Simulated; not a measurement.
# H on a SiC(100) slab cut from the P6_3mc phase: a line through a two-coordinate scan

Aim: follow the energy of H on a SiC(100) slab cut from the P6_3mc phase (8 atoms of substrate and one adsorbate in a 1 × 1 cell) along one coordinate, position of H9 along the second surface vector, from above C8, with the other held at position of H9 along the first surface vector, from above C8 = 0.500.

Computed with an electronic-structure code (DFT PBE, scalar-relativistic, plane waves, PAW, unless a step's input says otherwise).

## (1) The system as given

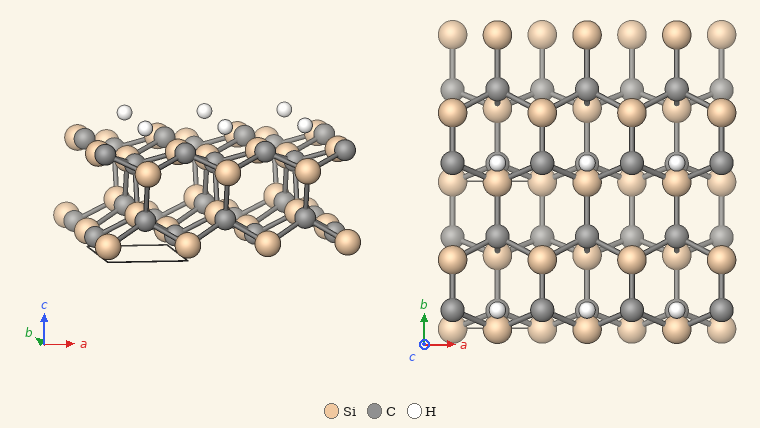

The starting structure, seen from the side (left, normal up) and from above (right) (silicon light orange, carbon grey, hydrogen white; 3×2 surface cells, with atoms on the cell's edges repeated; the outline under the slab is one cell, and the vacuum is left out).

Structure file:

```xyz
9
Lattice="3.0920 0.0000 0.0000 0.0000 5.0738 0.0000 0.0000 0.0000 18.9687" Properties=species:S:1:pos:R:3 pbc="T T T"
Si    0.0000    5.0507    4.0000
C     0.0000    3.1436    4.0000
Si    1.5460    2.5138    4.8926
C     1.5460    0.6066    4.8926
Si    1.5460    5.0417    6.7629
C     1.5460    3.1713    6.7699
Si    0.0000    2.3596    7.3095
C     0.0000    0.6282    7.4687
H     1.5460    0.6282    8.4504
```

This is the geometry of the first run shown, built on a cell relaxed beforehand with the same method.

## (2) Plan of the line

Atoms count from 1 in the order of the input.

H is moved over the surface cell; relaxed at each place: the height of the adsorbate's atoms; substrate rigid; the origin of the map has the adsorbate above C8.

First coordinate, position of H9 along the first surface vector, from above C8: 6 values from 0.000 to 0.833, periodic. Second coordinate, position of H9 along the second surface vector, from above C8: 6 values from 0.000 to 0.833, periodic.

Relaxed at each point: the height of the adsorbate's atoms; substrate rigid. Points are written as (first, second).

The two vectors of the plane (Å): (3.092, 0.000, 0.000); (0.000, 5.074, 0.000).

## (3) The run at (3/6, 0/6) of the map's two axes

The input, input.yaml:

```yaml
crystal:
  lattice:
    - [3.0920147307, 0.0, 0.0]
    - [0.0, 5.073820934, 0.0]
    - [0.0, 0.0, 18.9686857191]
  atoms:
    - { symbol: Si, position: [0.0, 0.9954360513, 0.2108738612] }
    - { symbol: C, position: [0.0, 0.6195639487, 0.2108738612] }
    - { symbol: Si, position: [0.5, 0.4954360513, 0.2579297186] }
    - { symbol: C, position: [0.5, 0.1195639487, 0.2579297186] }
    - { symbol: Si, position: [0.5, 0.9936728499, 0.3565277206] }
    - { symbol: C, position: [0.5, 0.6250367811, 0.356900539] }
    - { symbol: Si, position: [0.0, 0.4650509319, 0.3853429995] }
    - { symbol: C, position: [0.0, 0.1238202602, 0.393737649] }
    - { symbol: H, position: [0.5, 0.1238202602, 0.4454912356], spin: 1.0 }
basis:
  ecutwfc: 420
kpoints:
  mp_grid: { grid: [9, 5, 1] }
hamiltonian:
  xc: pbe
  pseudopotentials: { kind: paw, paw: { folder: soft_1 } }
scf:
  occupations: { method: gaussian, width: 0.05 }
output:
  forces: true
  eigenvalues: true
  populations: true
magnetization:
  spin_polarized: true
relax:
  adjacent_minimum: "off"
  f_tol: 0.025
  max_steps: 16
  constraints: [{ sites: [0, 1, 2, 3, 4, 5, 6, 7] }, { sites: [8], fix: xy }]
efield:
  axis: 3
  dipole_correction: true
  ramp_width: 0.04
```

Run with:

```sh
$ dft run input.yaml --threads 2 --pin off --max-ram 6144MiB --backend cpu --events-out ev --progress --plain --runs-dir out
```

Standard output:

```text
Warning: RAYON_NUM_THREADS=2 ignored (pool sized by the plan → 2); use --threads N
Engine: dft, x86_64-unknown-linux-gnu
Pseudopotentials: kind: paw
Pseudopotential: Si, paw, valence charge 4, recommended cutoff 420 eV (normal), <dir>
Pseudopotential: C, paw, valence charge 4, recommended cutoff 420 eV (normal), <dir>
Pseudopotential: H, paw, valence charge 1, recommended cutoff 420 eV (normal), <dir>
Functional definition: PBE
  parameter kappa = 0.804
  parameter beta = 0.06672455060314922
  exchange = pbe_x(kappa = kappa, mu = beta*pi^2/3)
  correlation = pbe_c(beta = beta)
Crystal: 9 atoms, lattice volume = 297.587 Å³
Basis set: ecut = 420 eV, 5805 PW (Γ), exchange–correlation on 48×72×256 points (8 copies of the dense FFT grid, shifted against one another)
Bands: 26, of which v1, the nominal top of the filled ones, is band 17 counted from 1 (16 counted from 0)
Symmetry: 2 space group operations
k-points: 15 of 45 (time reversal used)
Non-local potential: Si, projectors of the file, l = 0: 2, l = 1: 2, l = 2: 1
Non-local potential: C, projectors of the file, l = 0: 2, l = 1: 2, l = 2: 1
Non-local potential: H, projectors of the file, l = 0: 2, l = 1: 1
PAW form: soft (Blöchl's): semilocal exchange-correlation on the pseudo side does not see the compensation charge
PAW one-centre angular grid: Si, 110 points (default); XC on 64 Gauss nodes
PAW one-centre angular grid: C, 110 points (default); XC on 64 Gauss nodes
PAW one-centre angular grid: H, 110 points (default); XC on 64 Gauss nodes
Initial density: superposition of atomic densities (neutral atoms: chi_scale 0, normalization atom)
Starting moments: Σ|m| = 1 μB on 1 of 9 sites
Initial wavefunctions: pseudopotential atomic-orbital guess
Functional: x = pbe(κ = 0.804, μ = 0.2195149727645171), c = pbe(β = 0.06672455060314922)
SCF iter   1: F=—  HF=-3565.415417 eV  |F-HF|=—  |Δ(HF+E_count)|=         —  Δρ=4.20e-2 (↑4.20e-2 ↓4.09e-2)  dr2=3.12e1  dr2_m=3.53e-2  M=0.985 μB ∫|m|=0.994 μB  β_m=0.30  ethr=3.10e-3  p=-0.000 e·Å  D=-2.90e-8 V/Å  ΔV_dip=0.00 eV  dr2_dipole=1.29e-2  V_vac-E_F(+/−)=6.53/6.53 eV  ⟨swp⟩=10.4  Hψ=6155  notcnv=0  defer=29
efield: sawtooth ramp at fractional position 0.8082 (placed from the atoms, in the widest stretch of the axis that holds none; the zero of the levels goes with the place), width 0.0400; the density the first Hamiltonian is built on has a dipole p = -0.000 e·Å; the dipole correction subtracts the counter field D = -2.90e-8 V/Å, which shifts the + side's vacuum level by +0.00 eV against the − side's; the planar-averaged density in the ramp window peaks in size at 1.2e-6 e/Å³
preconditioner: auto → Resta (q_TF=auto, 1.891 Å⁻¹)  ε∞=2.1  [insulator: Δε(μ)=0.100 eV  Ē_g=11.900 eV  σ=0.050 eV  W_gap=0.83  n_scr=28 (ndim 8)  ℏωp=12.4 eV  f_vac=0.583  D(μ)=0.90/eV (n_scr^D=4)  ε∞_Penn≈2.1  vacuum switching on, ρ_ref=1.0e-2 e/Å³]
spin=Collinear: Resta preconditioning applied to the charge; magnetization (m = ρ↑ − ρ↓) channel mixes plain (no charge-response kernel on spin).
SCF iter   2: F=—  HF=-3558.048808 eV  |F-HF|=—  |Δ(HF+E_count)|=    7.37e0  Δρ=1.78e-2 (↑1.78e-2 ↓1.71e-2)  dr2=5.14e0  dr2_m=8.84e-2  M=0.432 μB ∫|m|=0.567 μB  β_m=0.30  ethr=3.10e-3  p=0.029 e·Å  D=1.78e-2 V/Å  ΔV_dip=-0.34 eV  dr2_dipole=4.93e-1  V_vac-E_F(+/−)=5.28/5.62 eV  ⟨swp⟩=5.0  Hψ=2393  notcnv=0  defer=121  κ⁻¹=1.0e0(r=1)
preconditioner: auto → LDOS  [metal: Δε(μ)=0.016 eV  Ē_g=11.085 eV  σ=0.050 eV  W_gap=0.18  n_scr=28 (ndim 8)  ℏωp=12.4 eV  f_vac=0.588  D(μ)=4.05/eV (n_scr^D=18)]
spin=Collinear: LDOS preconditioning applied to the charge; magnetization (m = ρ↑ − ρ↓) channel mixes plain (no charge-response kernel on spin).
SCF iter   3: F=—  HF=-3557.225766 eV  |F-HF|=—  |Δ(HF+E_count)|=   8.23e-1  Δρ=1.03e-2 (↑1.03e-2 ↓9.83e-3)  dr2=1.42e0  dr2_m=5.91e-2  M=0.398 μB ∫|m|=0.521 μB  β_m=0.30  ethr=3.10e-3  p=0.064 e·Å  D=3.89e-2 V/Å  ΔV_dip=-0.74 eV  dr2_dipole=2.39e-1  V_vac-E_F(+/−)=4.50/5.23 eV  ⟨swp⟩=3.2  Hψ=1626  notcnv=0  defer=130  κ⁻¹=4.1e-2(r=2)
SCF iter   4: F=—  HF=-3557.084138 eV  |F-HF|=—  |Δ(HF+E_count)|=   1.42e-1  Δρ=5.09e-3 (↑5.09e-3 ↓4.86e-3)  dr2=3.52e-1  dr2_m=3.80e-2  M=0.384 μB ∫|m|=0.488 μB  β_m=0.30  ethr=3.10e-3  p=0.100 e·Å  D=6.10e-2 V/Å  ΔV_dip=-1.16 eV  dr2_dipole=8.55e-2  V_vac-E_F(+/−)=3.89/5.04 eV  ⟨swp⟩=3.2  Hψ=1243  notcnv=0  defer=134  κ⁻¹=5.3e-3(r=3)
SCF iter   5: F=—  HF=-3557.098723 eV  |F-HF|=—  |Δ(HF+E_count)|=   1.46e-2  Δρ=3.64e-3 (↑3.64e-3 ↓3.55e-3)  dr2=1.33e-1  dr2_m=2.45e-2  M=0.378 μB ∫|m|=0.468 μB  β_m=0.30  ethr=1.07e-3  p=0.118 e·Å  D=7.16e-2 V/Å  ΔV_dip=-1.36 eV  dr2_dipole=3.02e-2  V_vac-E_F(+/−)=3.61/4.97 eV  ⟨swp⟩=2.3  Hψ=843  notcnv=0  defer=133  κ⁻¹=5.1e-4(r=4)
SCF iter   6: F=—  HF=-3557.114931 eV  |F-HF|=—  |Δ(HF+E_count)|=   1.62e-2  Δρ=2.63e-3 (↑2.63e-3 ↓2.57e-3)  dr2=1.21e-2  dr2_m=1.63e-2  M=0.370 μB ∫|m|=0.450 μB  β_m=0.30  ethr=4.05e-4  p=0.128 e·Å  D=7.77e-2 V/Å  ΔV_dip=-1.47 eV  dr2_dipole=1.76e-3  V_vac-E_F(+/−)=3.43/4.90 eV  ⟨swp⟩=3.8  Hψ=1215  notcnv=0  defer=132  κ⁻¹=1.7e-5(r=5)
SCF iter   7: F=—  HF=-3557.129917 eV  |F-HF|=—  |Δ(HF+E_count)|=   1.50e-2  Δρ=2.05e-3 (↑2.01e-3 ↓2.05e-3)  dr2=1.20e-3  dr2_m=1.10e-2  M=0.361 μB ∫|m|=0.437 μB  β_m=0.30  ethr=3.65e-5  p=0.127 e·Å  D=7.74e-2 V/Å  ΔV_dip=-1.47 eV  dr2_dipole=2.52e-5  V_vac-E_F(+/−)=3.39/4.86 eV  ⟨swp⟩=2.7  Hψ=1396  notcnv=0  defer=128  κ⁻¹=5.2e-6(r=6)
SCF iter   8: F=—  HF=-3557.139356 eV  |F-HF|=—  |Δ(HF+E_count)|=   9.44e-3  Δρ=1.74e-3 (↑1.61e-3 ↓1.74e-3)  dr2=4.45e-4  dr2_m=7.63e-3  M=0.350 μB ∫|m|=0.425 μB  β_m=1.20  ethr=3.65e-6  p=0.127 e·Å  D=7.70e-2 V/Å  ΔV_dip=-1.46 eV  dr2_dipole=1.37e-4  V_vac-E_F(+/−)=3.37/4.83 eV  ⟨swp⟩=2.3  Hψ=1194  notcnv=0  defer=128
Mixer restart at iter 8: flushing history
spin-set hold released at iteration 8 (site moments contracting): the magnetisation degrees of freedom join the quasi-Newton model from the next iteration; the mixer history was flushed
SCF iter   9: F=—  HF=-3557.158003 eV  |F-HF|=—  |Δ(HF+E_count)|=   1.86e-2  Δρ=1.11e-3 (↑4.71e-4 ↓1.11e-3)  dr2=6.45e-3  dr2_m=1.55e-3  M=0.286 μB ∫|m|=0.367 μB  β_m=0.41  ethr=1.35e-6  p=0.126 e·Å  D=7.66e-2 V/Å  ΔV_dip=-1.45 eV  dr2_dipole=2.19e-3  V_vac-E_F(+/−)=3.36/4.82 eV  ⟨swp⟩=3.6  Hψ=1812  notcnv=0  defer=128
density mixer auto → msr1: a metal under ldos (density of states about μ 0.77 of a free-electron gas's, 28 screened modes)
SCF iter  10: F=—  HF=-3557.159061 eV  |F-HF|=—  |Δ(HF+E_count)|=   1.06e-3  Δρ=1.06e-3 (↑4.95e-4 ↓1.06e-3)  dr2=4.58e-3  dr2_m=1.56e-3  M=0.283 μB ∫|m|=0.362 μB  β_m=0.71  ethr=1.35e-6  p=0.124 e·Å  D=7.54e-2 V/Å  ΔV_dip=-1.43 eV  dr2_dipole=1.56e-3  V_vac-E_F(+/−)=3.37/4.80 eV  ⟨swp⟩=2.9  Hψ=1240  notcnv=0  defer=121
SCF iter  11: F=—  HF=-3557.166113 eV  |F-HF|=—  |Δ(HF+E_count)|=   7.05e-3  Δρ=4.68e-4 (↑4.68e-4 ↓3.20e-4)  dr2=1.66e-3  dr2_m=3.74e-4  M=0.181 μB ∫|m|=0.258 μB  β_m=0.85  ethr=1.35e-6  p=0.110 e·Å  D=6.70e-2 V/Å  ΔV_dip=-1.27 eV  dr2_dipole=6.89e-4  V_vac-E_F(+/−)=3.43/4.70 eV  ⟨swp⟩=3.8  Hψ=1924  notcnv=0  defer=121
SCF iter  12: F=—  HF=-3557.167628 eV  |F-HF|=—  |Δ(HF+E_count)|=   1.52e-3  Δρ=3.50e-4 (↑3.50e-4 ↓2.97e-4)  dr2=4.88e-4  dr2_m=2.75e-4  M=0.147 μB ∫|m|=0.222 μB  β_m=0.56  ethr=1.35e-6  p=0.112 e·Å  D=6.80e-2 V/Å  ΔV_dip=-1.29 eV  dr2_dipole=2.05e-4  V_vac-E_F(+/−)=3.42/4.71 eV  ⟨swp⟩=2.4  Hψ=1319  notcnv=0  defer=121
SCF iter  13: F=—  HF=-3557.169486 eV  |F-HF|=—  |Δ(HF+E_count)|=   1.86e-3  Δρ=1.80e-4 (↑1.80e-4 ↓1.80e-4)  dr2=8.43e-5  dr2_m=8.13e-5  M=0.092 μB ∫|m|=0.148 μB  β_m=0.78  ethr=1.35e-6  p=0.112 e·Å  D=6.82e-2 V/Å  ΔV_dip=-1.29 eV  dr2_dipole=8.19e-6  V_vac-E_F(+/−)=3.43/4.72 eV  ⟨swp⟩=3.2  Hψ=1490  notcnv=0  defer=121
SCF iter  14: F=—  HF=-3557.169793 eV  |F-HF|=—  |Δ(HF+E_count)|=   3.07e-4  Δρ=1.54e-4 (↑1.54e-4 ↓1.43e-4)  dr2=7.59e-5  dr2_m=5.29e-5  M=0.041 μB ∫|m|=0.070 μB  β_m=0.89  ethr=2.56e-7  p=0.112 e·Å  D=6.80e-2 V/Å  ΔV_dip=-1.29 eV  dr2_dipole=5.66e-6  V_vac-E_F(+/−)=3.45/4.74 eV  ⟨swp⟩=3.6  Hψ=1796  notcnv=0  defer=121
SCF iter  15: F=—  HF=-3557.169995 eV  |F-HF|=—  |Δ(HF+E_count)|=   2.02e-4  Δρ=7.93e-5 (↑7.93e-5 ↓7.44e-5)  dr2=4.24e-5  dr2_m=1.36e-5  M=0.057 μB ∫|m|=0.078 μB  β_m=0.94  ethr=2.30e-7  p=0.112 e·Å  D=6.82e-2 V/Å  ΔV_dip=-1.29 eV  dr2_dipole=1.15e-5  V_vac-E_F(+/−)=3.45/4.74 eV  ⟨swp⟩=2.6  Hψ=1229  notcnv=0  defer=121
SCF iter  16: F=—  HF=-3557.170066 eV  |F-HF|=—  |Δ(HF+E_count)|=   7.16e-5  Δρ=3.57e-5 (↑3.10e-5 ↓3.57e-5)  dr2=5.47e-6  dr2_m=2.33e-6  M=0.065 μB ∫|m|=0.078 μB  β_m=0.97  ethr=4.73e-8  p=0.112 e·Å  D=6.81e-2 V/Å  ΔV_dip=-1.29 eV  dr2_dipole=4.48e-7  V_vac-E_F(+/−)=3.45/4.74 eV  ⟨swp⟩=19.2  Hψ=7094  notcnv=0
SCF iter  17: F=—  HF=-3557.170081 eV  |F-HF|=—  |Δ(HF+E_count)|=   1.42e-5  Δρ=2.30e-5 (↑2.30e-5 ↓1.53e-5)  dr2=2.47e-6  dr2_m=7.99e-7  M=0.067 μB ∫|m|=0.075 μB  β_m=0.99  ethr=1.66e-8  p=0.112 e·Å  D=6.80e-2 V/Å  ΔV_dip=-1.29 eV  dr2_dipole=2.61e-7  V_vac-E_F(+/−)=3.45/4.74 eV  ⟨swp⟩=10.7  Hψ=4233  notcnv=0
SCF iter  18: F=—  HF=-3557.170085 eV  |F-HF|=—  |Δ(HF+E_count)|=   4.24e-6  Δρ=1.14e-5 (↑1.14e-5 ↓8.64e-6)  dr2=5.13e-7  dr2_m=2.32e-7  M=0.066 μB ∫|m|=0.074 μB  β_m=0.99  ethr=7.48e-9  p=0.112 e·Å  D=6.80e-2 V/Å  ΔV_dip=-1.29 eV  dr2_dipole=8.47e-8  V_vac-E_F(+/−)=3.45/4.74 eV  ⟨swp⟩=9.0  Hψ=3677  notcnv=0
SCF iter  19: F=—  HF=-3557.170086 eV  |F-HF|=—  |Δ(HF+E_count)|=   1.49e-6  Δρ=6.53e-6 (↑5.60e-6 ↓6.53e-6)  dr2=2.90e-7  dr2_m=6.11e-8  M=0.065 μB ∫|m|=0.073 μB  β_m=0.91  ethr=1.55e-9  p=0.112 e·Å  D=6.80e-2 V/Å  ΔV_dip=-1.29 eV  dr2_dipole=7.21e-9  V_vac-E_F(+/−)=3.45/4.74 eV  ⟨swp⟩=7.8  Hψ=3503  notcnv=0
SCF iter  20: F=—  HF=-3557.170087 eV  |F-HF|=—  |Δ(HF+E_count)|=   4.36e-7  Δρ=3.16e-6 (↑3.16e-6 ↓2.89e-6)  dr2=2.67e-8  dr2_m=2.18e-8  M=0.066 μB ∫|m|=0.074 μB  β_m=0.96  ethr=8.79e-10  p=0.112 e·Å  D=6.80e-2 V/Å  ΔV_dip=-1.29 eV  dr2_dipole=1.95e-10  V_vac-E_F(+/−)=3.45/4.74 eV  ⟨swp⟩=6.7  Hψ=2984  notcnv=0
SCF iter  21: F=—  HF=-3557.170087 eV  |F-HF|=—  |Δ(HF+E_count)|=   1.72e-7  Δρ=2.06e-6 (↑2.04e-6 ↓2.06e-6)  dr2=6.49e-9  dr2_m=1.08e-8  M=0.067 μB ∫|m|=0.075 μB  β_m=0.98  ethr=8.09e-11  p=0.112 e·Å  D=6.80e-2 V/Å  ΔV_dip=-1.29 eV  dr2_dipole=5.58e-10  V_vac-E_F(+/−)=3.45/4.74 eV  ⟨swp⟩=5.6  Hψ=2522  notcnv=0
SCF iter  22: F=-3557.170087 eV  HF=-3557.170087 eV  |F-HF|=6.76e-9  |Δ(HF+E_count)|=   1.53e-7  Δρ=1.11e-6 (↑1.08e-6 ↓1.11e-6)  dr2=5.07e-9  dr2_m=2.73e-9  M=0.068 μB ∫|m|=0.076 μB  ethr=1.97e-11  p=0.112 e·Å  D=6.80e-2 V/Å  ΔV_dip=-1.29 eV  dr2_dipole=4.72e-11  V_vac-E_F(+/−)=3.45/4.74 eV  ⟨swp⟩=6.1  Hψ=2868  notcnv=0
SCF 1 converged in 22 iterations: F = -3557.170087 eV  dr2 = 5.07e-9
relax step   1: F+E_penalty+E_count = -3557.17008715 eV  Δ(F+E_penalty+E_count) = +0.000e0 eV  max|allowed force component| = 6.597e-1 eV/Å  Δτ_max = 0.0000 Å  (22 SCF iters, dr2 threshold 1.56e-5 eV, accepted)
[... 33 lines left out ...]
relax step   2: F+E_penalty+E_count = -3557.21765038 eV  Δ(F+E_penalty+E_count) = -4.756e-2 eV  max|allowed force component| = 2.844e-1 eV/Å  Δτ_max = 0.1010 Å  (15 SCF iters, dr2 threshold 2.72e-5 eV, accepted)
[... 34 lines left out ...]
relax step   3: F+E_penalty+E_count = -3557.22966686 eV  Δ(F+E_penalty+E_count) = -1.202e-2 eV  max|allowed force component| = 2.104e-2 eV/Å  Δτ_max = 0.0946 Å  (21 SCF iters, dr2 threshold 5.06e-6 eV, accepted)
[... 13 lines left out ...]
relax step   4: F+E_penalty+E_count = -3557.22966686 eV  Δ(F+E_penalty+E_count) = -1.966e-9 eV  max|allowed force component| = 2.105e-2 eV/Å  Δτ_max = 0.0000 Å  (4 SCF iters, accepted)
SCF converged after 4 iterations
Stability not checked: this state was not tested for a lower state beside it, because the mixer in use, unlike msr1, does not test its closes by its own steps (another_mixer; see scf.mixing.algorithm and scf.lower_state_search)
Magnetization: 0.0000 μB (16.5000 up, 16.5000 down)
Absolute magnetization: 0.0001 μB (∫|ρ↑−ρ↓|, with the PAW one-centre terms)
Spin contamination: 0.0000 ħ² per cell (⟨S²⟩ above its minimum at these occupations)
Per-site moments (μB) at R_I (Å): [(7.634726771961875e-6, 0.7808684023344011), (-6.357850510182099e-6, 0.7808684023344012), (4.229773029559789e-7, 0.7808684023344012), (1.4670231156493255e-6, 0.7808684023344011), (2.617441409521386e-7, 0.752106461858879), (-2.0033741855184075e-6, 0.7538867749582217), (3.7961748376587873e-6, 0.7171933411593842), (1.7590721925660731e-6, 0.7171933411593842), (-5.989173389014075e-6, 0.801596526025968)]
Free energy (F): -3557.229667 eV
Harris-Foulkes:  -3557.229667 eV  (|F-HF|=5.91e-11)
Internal energy: -3557.226869 eV  (E = F + TS)
E sigma→0 (E₀):  -3557.228268 eV
Entropy (-TS):   -0.002798 eV (-0.311 meV/atom)
Fermi energy:    0.021812 eV
Dipole field:    D = 0.047025 V/Å  (p = 0.077336 e·Å, saw-weighted, corrected)
Work function:   Φ+ = 3.8852 eV   Φ− = 4.7771 eV
Levels:          The Fermi level and band energies are counted from a zero that moves with the ramp; work functions are not
--- Per-component energies (eV) ---
  E_band       = -226.801046
  E_kinetic    = 530.274334
  E_local      = -10805.356645  (includes V_loc(G=0)·N_el)
  E_nonlocal   = 183.069525
  E_hartree    = 5168.944237
  E_xc         = -424.485399
  E_vxc        = -436.613529  (∫ρ·V_xc dr)
  E_paw        = -2445.677412  (= ΣΔE_a)
  E_vpaw       = -36.649556  (= ΣTr[D̂ρ^β])
  E_aug_tail   = -0.000529  (compensation charges beyond the density's cutoff)
  E_efield     = 0.001818  (sawtooth field / dipole correction)
  E_vefield    = 0.586790  (∫n·V_field dr)
  E_ewald      = 4236.003201
  E_smearing   = -0.002798  (= −TS)
  E_closure    = -0.000000  (closes the sum)
  Σ components = -3557.229667   (vs F -3557.229667, Δ=0.00e0)
--- Forces (eV/Å), atoms counted from 1 ---
  atom   1  Si     0.00000000    -1.95627390     1.65924063
  atom   2  C      0.00000000     1.04608102     1.63635494
  atom   3  Si     0.00000000     0.53634776    -2.94832770
  atom   4  C      0.00000000     0.27279259    -0.18371865
  atom   5  Si     0.00000000    -0.45083256    -1.32045734
  atom   6  C      0.00000000    -0.19839744     0.60635215
  atom   7  Si     0.00000000     1.36419805    -0.36061994
  atom   8  C      0.00000000    -0.38275545     0.93222144
  atom   9  H      0.00000000    -0.23115875    -0.02104522
  max |Σ_I F_I| component: 1.32e-6 eV/Å
--- Band table (eV; the first three rows and the last of 30) ---
  k-point 0 ↑: bands = ["-16.5127", "-14.1792", "-13.1655", "-11.0179", "-9.7865", "-8.5364", "-6.9260", "-5.3223", "-4.9305", "-4.6170", "-3.4071", "-3.0503", "-2.8675", "-2.2989", "-1.1211", "-0.8617", "0.2560", "0.9379", "1.8595", "2.1340", "3.2015", "3.8055", "4.3656", "4.6790", "4.9708", "5.5363"]
[... 3 lines left out ...]
--- Relaxed structure (4 steps of the walk, 4 accepted, 0 SCFs on fresh bases) ---
  F+E_penalty+E_count = -3557.22966686 eV   max|allowed force component| = 2.105e-2 eV/Å
  atoms:
    - { symbol: Si, position: [0.0, 0.9954360513000001, 0.2108738612] }
    - { symbol: C, position: [0.0, 0.6195639487, 0.2108738612] }
    - { symbol: Si, position: [0.5, 0.4954360513, 0.2579297186] }
    - { symbol: C, position: [0.5, 0.11956394870000002, 0.2579297186] }
    - { symbol: Si, position: [0.5, 0.9936728499000002, 0.3565277206] }
    - { symbol: C, position: [0.5, 0.6250367811, 0.356900539] }
    - { symbol: Si, position: [0.0, 0.4650509319000001, 0.3853429995] }
    - { symbol: C, position: [0.0, 0.12382026020000002, 0.393737649] }
    - { symbol: H, position: [0.5, 0.12382026020000002, 0.4558053840795045] }
--- Löwdin populations: 9 sites ---
  site symbol       q [e]    m [muB]
     0     Si      3.1500     0.0000
     1      C      4.8113    -0.0000
     2     Si      3.0387     0.0000
     3      C      4.8925     0.0000
     4     Si      2.9443     0.0000
     5      C      4.9141    -0.0000
     6     Si      2.9678     0.0000
     7      C      4.8510     0.0000
     8      H      0.9979    -0.0000
  spilling = 0.013102 (of n_electrons = 33.000000)
```

It took 33 s on 2 threads of AMD EPYC 9R45 (Zen 5), shared host; peak memory 0.65 GiB.

Relaxation path:

| step | E - E(step 1) (eV/cell) | largest force component (eV/Å) |
| --- | --- | --- |
| 1 | 0.0000 | 0.6597 |
| 2 | -0.0476 | 0.2844 |
| 3 | -0.0596 | 0.0210 |
| 4 | -0.0596 | 0.0210 |

Step 1 is the start.

The cell repeats along c, and a dipole correction in the vacuum removes the field between the copies.

Atoms 1, 2, 3, 4, 5, 6, 7, 8, counted from 1, stay fixed.

This gives work function 3.89 eV (top face), 4.78 eV (bottom face); dipole along +c 0.077 e·Å per cell.

(Part 1 of 4 ends here.)
